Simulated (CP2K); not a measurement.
**CHBrF2 (bromodifluoromethane) at AM1**

Aim: the energy change on altering one bond length of CHBrF2 (bromodifluoromethane) at AM1, from 2 runs. 

The calculation is run with CP2K 2026.2.

11 further runs of the same task are left out: 6 that didn't finish, 5 set aside as unsound or not needed.

**Measured values to compare with.**

NIST CCCBDB quotes, for the gas: dipole moment 1.5 D.

How close the calculation comes is told below.

## Step 1: The system as given

The species is CHBrF2 (5 atoms), meant as a singlet with charge 0. As SMILES, `FC(F)Br`. Geometry: relaxed at PBE0-D4/def2-TZVP.

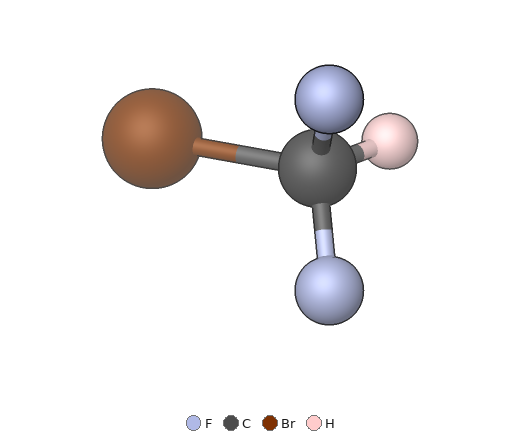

Viewed from a chosen angle; fluorine light blue, carbon dark grey, bromine brown, hydrogen pink.

## Step 2: The energy at AM1

molecule.inp

```
&GLOBAL
  PROJECT molecule
  RUN_TYPE ENERGY
  PRINT_LEVEL MEDIUM
&END

&FORCE_EVAL
  METHOD QS
  &DFT
    CHARGE 0
    MULTIPLICITY 1
    &QS
      METHOD AM1
      EPS_DEFAULT 1.0E-10
      &SE
        &COULOMB
          CUTOFF [angstrom] 50
          RC_RANGE [angstrom] 0
        &END
        &EXCHANGE
          CUTOFF [angstrom] 50
          RC_RANGE [angstrom] 0
        &END
      &END
    &END
    &POISSON
      PERIODIC NONE
      POISSON_SOLVER ANALYTIC
    &END
    &SCF
      SCF_GUESS ATOMIC
      EPS_SCF 1.0E-06
      MAX_SCF 80
      ADDED_MOS 4
      &DIAGONALIZATION
        ALGORITHM STANDARD
      &END
      &MIXING
        METHOD DIRECT_P_MIXING
        ALPHA 0.4
      &END
    &END
    &PRINT
      &MOMENTS
        PERIODIC F
        REFERENCE COM
        MAX_MOMENT 1
      &END
      &MO ON
        ENERGIES T
        OCCUPATION_NUMBERS T
        NDIGITS 6
        &EACH
          QS_SCF 0
        &END
        ADD_LAST NUMERIC
      &END
      &HIRSHFELD OFF
      &END
    &END
  &END
  &SUBSYS
    &CELL
      ABC [angstrom] 14.4 13.7 14.1
      PERIODIC NONE
    &END
    &COORD
      F      0.174340    -0.623850     1.201130
      C      0.141760     0.019230     0.034970
      F      0.707870    -0.753840    -0.890480
      Br    -1.695370     0.389750    -0.456680
      H      0.671400     0.968700     0.111060
    &END
    &TOPOLOGY
      &CENTER_COORDINATES
      &END
    &END
  &END
&END
```

Started as:

```bash
$ OMP_NUM_THREADS=1 cp2k.psmp -i molecule.inp > molecule.out 2>&1
```

Log:

```text
CP2K| version string:                                       CP2K version 2026.2
[...]
 GLOBAL| Method name                                                        CP2K
[...]
 GLOBAL| Run type                                                         ENERGY
[...]
                             - Atoms:                                          5
[...]
                             - Spherical basis functions:                     17
[...]
 Number of electrons:                                                         26
[...]
     1 P_Mix/Diag. 0.40E+00    0.0     0.72757188       -50.0544009922 -5.01E+01
[...]
    18 DIIS/Diag.  0.20E-06    0.0     0.00000062       -53.8538045588 -2.39E-11
  *** SCF run converged in    18 steps ***
  Core-core repulsion energy [eV]:                           1656.80356701229630
  Core Hamiltonian energy [eV]:                             -2440.19537993278891
  Two-electron integral energy [eV]:                        -1364.08947013067927
  Electronic energy [eV]:                                   -3122.24011499812832
  Total energy [eV]:                                        -1465.43654798583202
  Atomic reference energy [eV]:                              1461.57529535026333
  Heat of formation [kcal/mol]:                               -89.04260814840720
[...]
 SE_DIPOLE| Moment [Debye]         -0.75445985      -1.29657824      -0.11190990
 SE_DIPOLE| Derivative [a.u.]       0.00000000       0.00000000       0.00000000
 ENERGY| Total FORCE_EVAL ( QS ) energy [hartree]            -53.853804558813373
[...]
```

Wall time 0.22 s (1 thread of Arm Neoverse V2, shared host).

## Step 3: The distorted shape

calc.inp

```
&global
  project calc
  run_type ENERGY
  print_level MEDIUM
&end global

&force_eval
  method Quickstep
  &dft
    charge 0
    multiplicity 1
    &qs
      method AM1
      eps_default 1.0E-10
      &se
        &coulomb
          cutoff [angstrom] 50
          rc_range [angstrom] 0
        &end coulomb
        &exchange
          cutoff [angstrom] 50
          rc_range [angstrom] 0
        &end exchange
      &end se
    &end qs
    &poisson
      periodic NONE
      poisson_solver ANALYTIC
    &end poisson
    &scf
      scf_guess ATOMIC
      eps_scf 1.0E-06
      max_scf 80
      added_mos 4
      &diagonalization
        algorithm STANDARD
      &end diagonalization
      &mixing
        method DIRECT_P_MIXING
        alpha 0.4
      &end mixing
    &end scf
    &print
      &moments
        periodic F
        reference COM
        max_moment 1
      &end moments
      &mo ON
        energies T
        occupation_numbers T
        ndigits 6
        &each
          qs_scf 0
        &end each
        add_last NUMERIC
      &end mo
      &hirshfeld OFF
      &end hirshfeld
    &end print
  &end dft
  &subsys
    &cell
      abc [angstrom] 14.7 14.1 14.6
      periodic NONE
    &end cell
    &coord
      F     -0.108716    -0.237314     1.663856
      C     -0.141296     0.405766     0.497696
      F      0.707870    -0.753840    -0.890480
      Br    -1.978426     0.776286     0.006046
      H      0.388344     1.355236     0.573786
    &end coord
    &topology
      &center_coordinates
      &end center_coordinates
    &end topology
  &end subsys
&end force_eval
```

Started as:

```bash
$ OMP_NUM_THREADS=1 cp2k.psmp -i calc.inp > calc.out 2>&1
```

Log:

```text
CP2K| version string:                                       CP2K version 2026.2
[...]
 GLOBAL| Method name                                                        CP2K
[...]
 GLOBAL| Run type                                                         ENERGY
[...]
                             - Atoms:                                          5
[...]
                             - Spherical basis functions:                     17
[...]
 Number of electrons:                                                         26
[...]
     1 P_Mix/Diag. 0.40E+00    0.0     0.75033674       -50.3659033795 -5.04E+01
[...]
    23 DIIS/Diag.  0.32E-06    0.0     0.00000097       -53.7089116827 -7.50E-12
  *** SCF run converged in    23 steps ***
  Core-core repulsion energy [eV]:                           1483.68205822376535
  Core Hamiltonian energy [eV]:                             -2432.33094615166283
  Two-electron integral energy [eV]:                        -1025.68984877523440
  Electronic energy [eV]:                                   -2945.17587053927991
  Total energy [eV]:                                        -1461.49381231551433
  Atomic reference energy [eV]:                              1461.57529535026333
  Heat of formation [kcal/mol]:                                 1.87904356919193
[...]
 SE_DIPOLE| Moment [Debye]          0.51104688      -2.35084868      -1.50276103
 SE_DIPOLE| Derivative [a.u.]       0.00000000       0.00000000       0.00000000
 ENERGY| Total FORCE_EVAL ( QS ) energy [hartree]            -53.708911682688381
[...]
```

It took 0.2 s on 1 thread of Arm Neoverse V2, shared host.

## Step 4: Outcome

At AM1:

```
                                                         quantity           value
                                        first shape: total energy    -53.85380 Eh
                                       first shape: dipole moment          1.50 D
                                         first shape: HOMO energy       -11.63 eV
                                         first shape: LUMO energy        -0.57 eV
                                       first shape: HOMO–LUMO gap        11.06 eV
                                   first shape: heat of formation  -89.0 kcal/mol
                                    distorted shape: total energy    -53.70891 Eh
                                   distorted shape: dipole moment          2.84 D
                                     distorted shape: HOMO energy       -11.73 eV
                                     distorted shape: LUMO energy        -1.57 eV
                                   distorted shape: HOMO–LUMO gap        10.16 eV
                               distorted shape: heat of formation    1.9 kcal/mol
energy change with the C2–F3 bond stretched from 1.332 to 1.998 Å        3.943 eV
```

**Reading.** One bond (distorted shape) is far stretched, which a spin-restricted single reference describes badly. With the C2–F3 bond stretched from 1.332 to 1.998 Å the energy rises by 3.94 eV (380 kJ/mol). The first shape isn't relaxed at this level, so the change isn't measured from a minimum. A restricted reference can't describe the breaking bond well at this length. The measured dipole moment is 1.50 D (NIST CCCBDB); the computed value is within 0.01 D.
